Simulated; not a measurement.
# HF: geometry relaxation

The run: geometry relaxation of HF. Method and program: RKS PBE0-D4/def2-TZVP.

Figures and captions count atoms from 1; the log counts them from 0 in places.

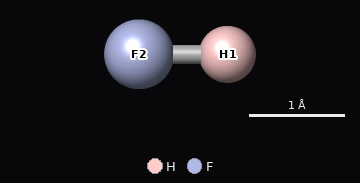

**Figure 1.** The starting structure (ball-and-stick view, seen on its broad side; atoms are numbered from 1 in the order of the input).

The input:
```yaml
crystal:
  periodic: [false, false, false]
  atoms:
    - {symbol: H, position_ang: [0.676415, 2.555426, 1.306574]}
    - {symbol: F, position_ang: [1.250839, 2.844386, 0.631791]}
basis:
  gaussian: {orbitals: def2-TZVP}
hamiltonian: {xc: pbe0, dispersion: d4}
relax: {f_tol: 0.005, max_steps: 200}
```

Launch command:
```bash
dft run in.yaml --threads 4 --pin off --events-out ev --progress --plain --max-ram 46080MiB --backend cpu
```

The program's output:
```
Functional definition: PBE0
  name "PBE0"
  cite "Adamo & Barone, J. Chem. Phys. 110, 6158 (1999) doi:10.1063/1.478522"
  cite "Perdew, Burke & Ernzerhof, Phys. Rev. Lett. 77, 3865 (1996) doi:10.1103/PhysRevLett.77.3865"
  parent pbe
  parameter a = 0.25
  parameter kappa = 0.804
  parameter beta = 0.06672455060314922
  exchange = (1 - a)*pbe_x(kappa = kappa, mu = beta*pi^2/3) + a*exact_x
  correlation = pbe_c(beta = beta)
200 factors; their error is unknown
mean field evaluation 1: about -2730.4169 eV, gradient 3.1e1 eV
mean field evaluation 2: about -2729.1164 eV, gradient 4.6e1 eV
mean field evaluation 4: about -2731.7847 eV, gradient 1.3e-1 eV
mean field evaluation 8: about -2731.7974 eV, gradient 1.2e-2 eV
mean field -2731.79742341 eV, -100.3917036316 hartree, gradient 6.9e-6 eV, S^2 0.000000; 0 other end points of the search recorded, 0 dependent functions left out
the calculation of the forces begins
reference -2731.79743203 eV, -100.3917039482 hartree; 5, 5 occupied and 32, 32 virtual orbitals, 200 factors
relax step   1: F+E_penalty+E_count = -2731.79894065 eV  Δ(F+E_penalty+E_count) = +0.000e0 eV  max|allowed force component| = 5.065e-1 eV/Å  Δτ_max = 0.0000 Å  (21 SCF iters, accepted)
these checks for a lower state are left out or cut short: starts, cluster_reference, orbital_swaps, neighbouring_geometries, increment
200 factors; their error is unknown
mean field evaluation 16: about -2731.7888 eV, gradient 1.0e-3 eV
mean field -2731.80151134 eV, -100.3918538602 hartree, gradient 2.5e-5 eV, S^2 0.000000; 0 other end points of the search recorded, 0 dependent functions left out
the calculation of the forces begins
reference -2731.80151981 eV, -100.3918541716 hartree; 5, 5 occupied and 32, 32 virtual orbitals, 200 factors
relax step   2: F+E_penalty+E_count = -2731.80302545 eV  Δ(F+E_penalty+E_count) = -4.085e-3 eV  max|allowed force component| = 1.087e-1 eV/Å  Δτ_max = 0.0048 Å  (25 SCF iters, accepted)
these checks for a lower state are left out or cut short: starts, cluster_reference, orbital_swaps, neighbouring_geometries, increment
200 factors; their error is unknown
mean field -2731.80169981 eV, -100.3918607862 hartree, gradient 2.5e-5 eV, S^2 0.000000; 0 other end points of the search recorded, 0 dependent functions left out
the calculation of the forces begins
reference -2731.80170824 eV, -100.3918610962 hartree; 5, 5 occupied and 32, 32 virtual orbitals, 200 factors
relax step   3: F+E_penalty+E_count = -2731.80321307 eV  Δ(F+E_penalty+E_count) = -1.876e-4 eV  max|allowed force component| = 3.454e-3 eV/Å  Δτ_max = 0.0013 Å  (25 SCF iters, accepted)
200 factors; their error is unknown
mean field evaluation 32: about -2731.7890 eV, gradient 2.0e-5 eV
```

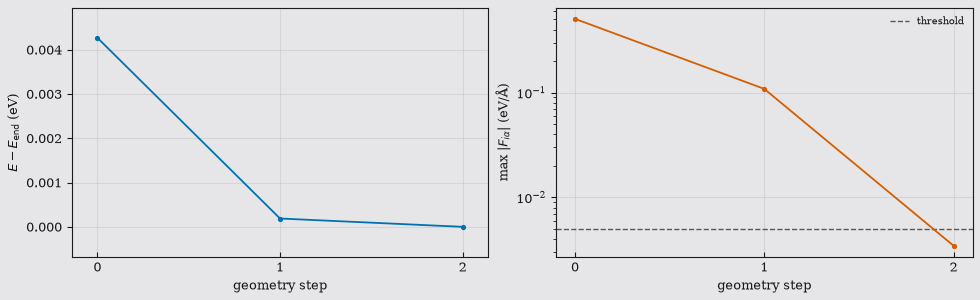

**Figure 2.** Progress of the relaxation, step by step (the first geometry is step 0 here and step 1 in the log). The largest moves after the best rigid fit, 0.006 Å, are those of H1 and F2. Largest moves by element: H 0.006 Å, F 0.006 Å. Among the contacts that change: H1–F2 0.932 → 0.920 Å. The energy falls by 0.004 eV in 2 geometry steps. Largest force component: 0.51 eV/Å at the start, 0.0035 eV/Å at the end. (Atoms are counted from 1 in the order of the input.)

```
mean field -2731.80169981 eV, -100.3918607862 hartree, gradient 2.5e-5 eV, S^2 0.000000; 1 other end points of the search recorded, 0 dependent functions left out
the calculation of the forces begins
reference -2731.80170824 eV, -100.3918610962 hartree; 5, 5 occupied and 32, 32 virtual orbitals, 200 factors
Total energy: -2731.80322151 eV, -100.3919167078 hartree
Atom 0 at     0.680148     2.557304     1.302188 Å, force    -0.002941    -0.001479     0.003454 eV/Å
Atom 1 at     1.247106     2.842508     0.636177 Å, force     0.002941     0.001479    -0.003454 eV/Å
Dipole moment:    -0.247002    -0.124253     0.290156 e Å
```

Trajectory as extended XYZ (Å, eV, eV/Å), 3 frames, from step=1 to step=3:
```
2
Properties=species:S:1:pos:R:3:forces:R:3 step=1 energy=-2731.79894
H     0.6764    2.5554    1.3066    0.4312   0.2169  -0.5065
F     1.2508    2.8444    0.6318   -0.4312  -0.2169   0.5065
2
Properties=species:S:1:pos:R:3:forces:R:3 step=2 energy=-2731.80303
H     0.6794    2.5569    1.3031    0.0925   0.0465  -0.1087
F     1.2479    2.8429    0.6352   -0.0925  -0.0465   0.1087
2
Properties=species:S:1:pos:R:3:forces:R:3 step=3 energy=-2731.80321
H     0.6801    2.5573    1.3022   -0.0029  -0.0015   0.0035
F     1.2471    2.8425    0.6362    0.0029   0.0015  -0.0035
```

Summary:

| quantity | value |
| --- | --- |
| outcome | converged |
| total energy | −2731.8032 eV |
| mean-field energy | −2731.8017 eV |
| dispersion energy | −0.0015 eV |
| SCF solution under orbital rotations | stable |
| largest force (length of the vector) at the end | 0.005 eV/Å |
| dipole moment | 1.93 D |
| hardware | 4 CPU threads, shared host |
| peak memory | 1.2 GiB |

The PBE0-D4/def2-TZVP relaxation behind this (2 atoms in its input) took 0.3 s on 4 threads of AMD EPYC 7R13. The machine was shared with other jobs. The program was a development build.
